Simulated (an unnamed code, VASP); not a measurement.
# ZnO (zincite) in two plane-wave programs

Wanted: the spread between two codes on one cell, functional and k mesh.

Calculated with the unnamed code; plane waves, with VASP 6.6.1 beside it; zone-centre phonons at PBEsol.

## Step 1: Starting point

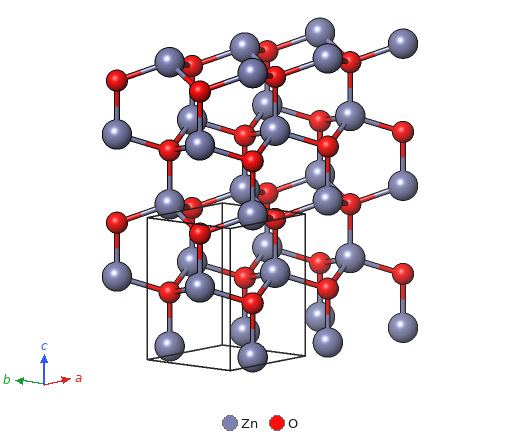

The cell as given, from a free direction (zinc blue, oxygen red). 3×2×2 cells are drawn. Some periodic images of atoms are drawn too.

As a file:

```cif
data_structure
_symmetry_space_group_name_H-M 'P6_3mc'
_symmetry_Int_Tables_number 186
_cell_length_a 3.2377
_cell_length_b 3.2377
_cell_length_c 5.2270
_cell_angle_alpha 90.000
_cell_angle_beta 90.000
_cell_angle_gamma 120.000
_cell_volume 47.45
loop_
_atom_site_label
_atom_site_type_symbol
_atom_site_symmetry_multiplicity
_atom_site_Wyckoff_symbol
_atom_site_fract_x
_atom_site_fract_y
_atom_site_fract_z
_atom_site_occupancy
Zn1 Zn 2 b 0.66667 0.33333 0.00007 1
O1 O 2 b 0.33333 0.66667 0.87894 1
```

## Step 2: unnamed code: zone-centre phonons, PBEsol

The unnamed code runs on its default PAW (the set named soft_2) files.

Second derivatives magnify differences that forces hide, and they need a tight electronic threshold.

The input, input.yaml:

```yaml
crystal:
  lattice:
    - [3.2376727844, 0.0, 0.0]
    - [-1.6188363922, 2.8039068804, 0.0]
    - [0.0, 0.0, 5.2270494861]
  atoms:
    - { symbol: Zn, position: [0.6666666667, 0.3333333333, 7.28518e-05] }
    - { symbol: Zn, position: [0.3333333333, 0.6666666667, 0.5000728518] }
    - { symbol: O, position: [0.3333333333, 0.6666666667, 0.8789371482] }
    - { symbol: O, position: [0.6666666667, 0.3333333333, 0.3789371482] }
hamiltonian:
  xc: pbesol
  pseudopotentials: { kind: paw }
kpoints:
  mp_grid: { grid: [12, 12, 6] }
scf:
  occupations: { method: fixed }
phonons:
  method: dfpt
  qpoints: [[0, 0, 0]]
  dielectric: true
  rigid_motions: translations
```

The run is started by

```bash
dft run input.yaml --threads 4 --pin off --max-ram 9216MiB --backend cpu --events-out ev --progress --plain --runs-dir out
```

Numbers of over 12 decimals in the logs are rounded to 6 here.

What it wrote:

```text
Engine: dft, aarch64-unknown-linux-gnu
Pseudopotentials: kind: paw
Pseudopotential: Zn, paw, valence charge 12, recommended cutoff 420 eV (normal), Zn.paw
Pseudopotential: O, paw, valence charge 6, recommended cutoff 420 eV (normal), O.paw
Functional definition: PBEsol
  exchange = pbesol_x
  correlation = pbesol_c
Crystal: 4 atoms, lattice volume = 47.452 Å³
Basis set: ecut = 420 eV, 941 PW (Γ), exchange–correlation on 48×48×72 points (8 copies of the dense FFT grid, shifted against one another)
Bands: 22, of which v1, the nominal top of the filled ones, is band 18 counted from 1 (17 counted from 0)
Symmetry: 12 space group operations
k-points: 242 of 864 (irreducible under 2 space group operations, time reversal used)
Non-local potential: Zn, projectors of the file, l = 0: 2, l = 1: 2, l = 2: 3, l = 3: 1
Non-local potential: O, projectors of the file, l = 0: 2, l = 1: 2, l = 2: 1
PAW form: soft (Blöchl's): semilocal exchange-correlation on the pseudo side does not see the compensation charge
PAW frozen core: Zn, regenerated for the run's functional, and the local potential with it (the file was generated under x = pbe(κ = 0.804, μ = 0.219515), c = pbe(β = 0.066725))
PAW frozen core: O, regenerated for the run's functional, and the local potential with it (the file was generated under x = pbe(κ = 0.804, μ = 0.219515), c = pbe(β = 0.066725))
PAW one-centre angular grid: Zn, 590 points (default); XC on 64 Gauss nodes
PAW one-centre angular grid: O, 110 points (default); XC on 64 Gauss nodes
Initial density: superposition of atomic densities (neutral atoms: chi_scale 0, normalization atom), corrected by the library's trained network
Initial wavefunctions: pseudopotential atomic-orbital guess
Functional: x = pbesol(κ = 0.804, μ = 0.123457), c = pbesol(β = 0.046)
SCF iter   1: F=—  HF=-7684.281696 eV  |F-HF|=—  |Δ(HF+E_count)|=         —  Δρ=1.58e-2  dr2=9.53e-2  ethr=1.77e-3  ⟨swp⟩=5.1  Hψ=21061  notcnv=0  defer=475
preconditioner: auto → Resta (q_TF=auto, 2.606 Å⁻¹)  ε∞=7.6  [insulator: Δε(μ)=0.553 eV  Ē_g=12.566 eV  n_scr=22 (ndim 8)  ℏωp=32.3 eV  f_vac=0.034  ε∞_Penn≈7.6]
SCF iter   2: F=—  HF=-7684.256917 eV  |F-HF|=—  |Δ(HF+E_count)|=   2.48e-2  Δρ=2.09e-3  dr2=1.02e-3  ethr=2.65e-4  ⟨swp⟩=3.0  Hψ=12044  notcnv=0  defer=481
SCF iter   3: F=—  HF=-7684.256919 eV  |F-HF|=—  |Δ(HF+E_count)|=   2.54e-6  Δρ=1.16e-3  dr2=4.86e-4  ethr=2.82e-6  ⟨swp⟩=2.0  Hψ=5841  notcnv=0  defer=481
SCF iter   4: F=—  HF=-7684.256922 eV  |F-HF|=—  |Δ(HF+E_count)|=   3.11e-6  Δρ=2.56e-4  dr2=2.09e-5  ethr=1.35e-6  ⟨swp⟩=3.0  Hψ=9612  notcnv=0  defer=290
SCF iter   5: F=—  HF=-7684.256943 eV  |F-HF|=—  |Δ(HF+E_count)|=   2.04e-5  Δρ=1.66e-4  dr2=9.76e-6  ethr=5.81e-8  ⟨swp⟩=2.0  Hψ=9196  notcnv=0
SCF iter   6: F=—  HF=-7684.256938 eV  |F-HF|=—  |Δ(HF+E_count)|=   4.98e-6  Δρ=2.06e-5  dr2=1.56e-7  ethr=2.71e-8  ⟨swp⟩=2.0  Hψ=9196  notcnv=0
SCF iter   7: F=—  HF=-7684.256938 eV  |F-HF|=—  |Δ(HF+E_count)|=   3.34e-8  Δρ=8.95e-6  dr2=3.66e-8  ethr=4.33e-10  ⟨swp⟩=2.0  Hψ=9196  notcnv=0
SCF iter   8: F=—  HF=-7684.256938 eV  |F-HF|=—  |Δ(HF+E_count)|=   4.34e-8  Δρ=1.71e-6  dr2=1.40e-9  ethr=1.02e-10  ⟨swp⟩=2.0  Hψ=8664  notcnv=0
SCF iter   9: F=—  HF=-7684.256938 eV  |F-HF|=—  |Δ(HF+E_count)|=   1.42e-9  Δρ=6.09e-7  dr2=1.80e-10  ethr=3.90e-12  ⟨swp⟩=2.0  Hψ=8955  notcnv=0
SCF iter  10: F=-7684.256938 eV  HF=-7684.256938 eV  |F-HF|=9.09e-13  |Δ(HF+E_count)|=  9.37e-11  Δρ=9.91e-8  dr2=5.36e-12  ethr=1.00e-12  ⟨swp⟩=6.1  Hψ=27828  notcnv=0
SCF 1 converged in 10 iterations: F = -7684.256938 eV  dr2 = 5.36e-12
  greatest PAW one-centre occupation: 0.987 electrons in one spin orbital (limit 2), on the Zn atom at site 1 (counted from 0), in its partial waves of l = 2
DFPT response loops at Γ: preconditioner auto → Resta (q_TF=auto, 2.606 Å⁻¹)  ε∞=9.3 (no band partly filled); β = 1.00, the filter's whole step (`scf.mixing.beta` (0.50) is not read by the response loops at its default; to damp them type it under 1.00, their step now; it binds the ground state too); Broyden in place of MSR1
── the response to a field inside a basis, on 14×14×8 k-points: an SCF that follows is theirs, and a resumed run solves both again ──
Bands: 19, of which v1, the nominal top of the filled ones, is band 18 counted from 1 (17 counted from 0)
k-points: 224
Initial density: handed on by an earlier stage of this run
Initial wavefunctions: pseudopotential atomic-orbital guess (no wavefunctions were taken with the density)
Eigensolver: Dense (224 Hₖ)
SCF iter   1: F=—  HF=-7684.261942 eV  |F-HF|=—  |Δ(HF+E_count)|=         —  Δρ=6.91e-4  dr2=4.16e-5  ethr=1.00e-1
preconditioner: auto → Resta (q_TF=auto, 2.606 Å⁻¹)  ε∞=11.1  [insulator: Δε(μ)=0.774 eV  Ē_g=10.202 eV  n_scr=22 (ndim 8)  ℏωp=32.3 eV  f_vac=0.031  ε∞_Penn≈11.1]
SCF iter   2: F=—  HF=-7684.261948 eV  |F-HF|=—  |Δ(HF+E_count)|=   6.52e-6  Δρ=4.43e-4  dr2=3.46e-5  ethr=1.16e-7
SCF iter   3: F=—  HF=-7684.261949 eV  |F-HF|=—  |Δ(HF+E_count)|=   1.20e-6  Δρ=1.29e-4  dr2=1.42e-6  ethr=9.60e-8
SCF iter   4: F=—  HF=-7684.261947 eV  |F-HF|=—  |Δ(HF+E_count)|=   2.40e-6  Δρ=2.81e-5  dr2=2.48e-7  ethr=3.95e-9
SCF iter   5: F=-7684.261947 eV  HF=-7684.261947 eV  |F-HF|=5.18e-8  |Δ(HF+E_count)|=   5.89e-9  Δρ=9.63e-6  dr2=1.15e-8  ethr=6.88e-10
SCF 1 converged in 5 iterations: F = -7684.261947 eV  dr2 = 1.15e-8
DFPT response loops at Γ: preconditioner auto → Resta (q_TF=auto, 2.606 Å⁻¹)  ε∞=8.8 (no band partly filled); β = 1.00, the filter's whole step (`scf.mixing.beta` (0.50) is not read by the response loops at its default; to damp them type it under 1.00, their step now; it binds the ground state too); Broyden in place of MSR1
WARN: field response: ε∞ stands inside a basis, on 14×14×8 points; the force constants stand on the 12×12×6 k-mesh, whose period is 9.54 times the interband length at k = (0.0000, 0.0000, 0.0000), direct gap 0.694 eV, under 14: take them and everything formed from them as unconverged, and compare with a denser kpoints.mp_grid
SCF converged after 10 iterations
Free energy (F): -7684.256938 eV
Harris-Foulkes:  -7684.256938 eV  (|F-HF|=9.09e-13)
Internal energy: -7684.256938 eV  (E = F + TS)
E sigma→0 (E₀):  -7684.256938 eV
Fermi energy:    7.115112 eV
--- Per-component energies (eV) ---
  E_band       = 60.791063
  E_kinetic    = 610.381670
  E_local      = -3996.945518  (includes V_loc(G=0)·N_el)
  E_nonlocal   = 1338.064674
  E_hartree    = 1637.906048
  E_xc         = -414.897850
  E_vxc        = -289.379684  (∫ρ·V_xc dr)
  E_paw        = -3894.588119  (= ΣΔE_a)
  E_vpaw       = -877.146400  (= ΣTr[D̂ρ^β])
  E_aug_tail   = 0.004196  (compensation charges beyond the density's cutoff)
  E_ewald      = -2965.847325
  E_core_change = 1.665286  (= ΣΔE_core)
  E_smearing   = -0.000000  (= −TS)
  E_closure    = 0.000000  (closes the sum)
  Σ components = -7684.256938   (vs F -7684.256938, Δ=0.00e0)
--- Band table (eV; the first three rows and the last of 242) ---
  k-point 0: bands = [... 14 lower, 6.3119, 7.0228, 7.1151, 7.1151, 7.8092, 12.2660, 15.1945, 19.9445]
  k-point 1: bands = [... 14 lower, 6.3666, 6.4459, 7.0625, 7.0625, 8.4735, 12.0249, 15.4096, 19.9479]
  k-point 2: bands = [... 14 lower, 6.5157, 6.5157, 6.9176, 6.9176, 9.4761, 11.3838, 16.0335, 18.4638]
  k-point 241: bands = [... 14 lower, 4.8807, 4.8807, 5.8118, 5.8118, 13.4710, 13.4710, 15.8346, 15.8346]
--- Phonons (Γ-DFPT): 4 representative perturbations + reference, on 242 of 864 k-points (Σ response iterations 14) ---
  k mesh reduced under 2 symmetry operations, with k and −k counted as one. Each operation leaves every solved perturbation unchanged. A smaller set is not considered because the run solves the response to a homogeneous field
  ASR residual: 4.214e-5 → 0.000e0 eV/Å²; symmetrization residual: 1.013e-5 eV/Å²
  ASR residual per site (eV/Å²): 7.32e-6 7.32e-6 4.21e-5 4.21e-5
  Γ frequencies (cm⁻¹): 0.00 0.00 0.00 89.51 89.51 249.88 363.08 382.27 382.27 413.65 413.65 525.12
  ε∞ (high-frequency dielectric tensor):
        5.330538    -0.000000     0.000000
       -0.000000     5.330538    -0.000000
        0.000000    -0.000000     5.376348
  ε⁰ (static dielectric tensor: ions relaxed, cell fixed):
       10.270670    -0.000000     0.000000
       -0.000000    10.270670    -0.000000
        0.000000    -0.000000    11.146209
  ε⁰ − ε∞ (ionic part):
        4.940132    -0.000000     0.000000
       -0.000000     4.940132    -0.000000
        0.000000    -0.000000     5.769861
  softest optical mode at Γ: 89.51 cm⁻¹; the repairs (sum rule, projections) moved no ω² at Γ by more than (1.67 cm⁻¹)²
  Born effective charges Z* (e; rows j = field, columns β = displacement):
    site 0:
         2.11521   -0.00000    0.00000
        -0.00000    2.11521   -0.00000
         0.00000    0.00000    2.17118
    site 1:
         2.11521   -0.00000    0.00000
        -0.00000    2.11521   -0.00000
         0.00000    0.00000    2.17118
    site 2:
        -2.11521    0.00000   -0.00000
         0.00000   -2.11521    0.00000
        -0.00000   -0.00000   -2.17118
    site 3:
        -2.11521    0.00000   -0.00000
         0.00000   -2.11521   -0.00000
        -0.00000    0.00000   -2.17118
  Z* charge neutrality: 2.498e-3 e pre-enforcement
  solved inside a basis spanned on kpoints, on 14×14×8 k-points transformed towards the longest dipole: ε∞ is read to err by 1.8e-2, Z* by 1.4e-2 e (field_mesh: kpoints solves on kpoints); Z* is corrected for what the basis lacks
  optical modes at Γ without the LO–TO term, one row a degenerate level:
      ω (cm⁻¹)  modes    IR ((D/Å)²/amu)
         89.51      2             0.0000
        249.88      1             0.0000
        363.08      1            16.9223
[...]
optical modes at Γ + LO–TO along q̂ = [1.0000, 0.0000, 0.0000]:
      ω (cm⁻¹)  modes    IR ((D/Å)²/amu)
[...]
optical modes at Γ + LO–TO along q̂ = [0.0000, 1.0000, 0.0000]:
      ω (cm⁻¹)  modes    IR ((D/Å)²/amu)
[...]
525.12      1             0.0000
        530.62      1            16.0610
  optical modes at Γ + LO–TO along q̂ = [0.0000, 0.0000, 1.0000]:
      ω (cm⁻¹)  modes    IR ((D/Å)²/amu)
         89.51      2             0.0000
        249.88      1             0.0000
        382.27      2            32.1221
        413.65      2             0.0000
        522.78      1            16.9223
        525.12      1             0.0000
--- Phonons (arbitrary-q DFPT): 1 explicit q-point ---
  q = [0, 0, 0] (of the zone-centre solve; hermiticity 9.10e-7, symmetrization 5.32e-7): -0.00 0.00 0.00 89.51 89.51 249.88 363.08 382.27 382.27 413.65 413.65 525.12
  sum rule: each row above includes the acoustic sum rule's correction from the zone centre's row sums; it moved no ω² by more than (0.85 cm⁻¹)²
```

Elapsed: 92 s, on 4 threads of Arm Neoverse V1, shared host; peak memory 1.3 GiB.

(Continued in part 2 of 3.)

[Lines on the potential files, build, host, timing and source positions are cut from VASP's logs without a mark.]

[Logs are printed without paths, hosts, clocks, repeated set-up lines and the standing remarks that a program may print on its own settings, such as how far it seeks lower states.]

[Hosts, paths, dates, database ids (printed as entryN), source tags and the programs' standing remarks are cut or masked in the printed files.]
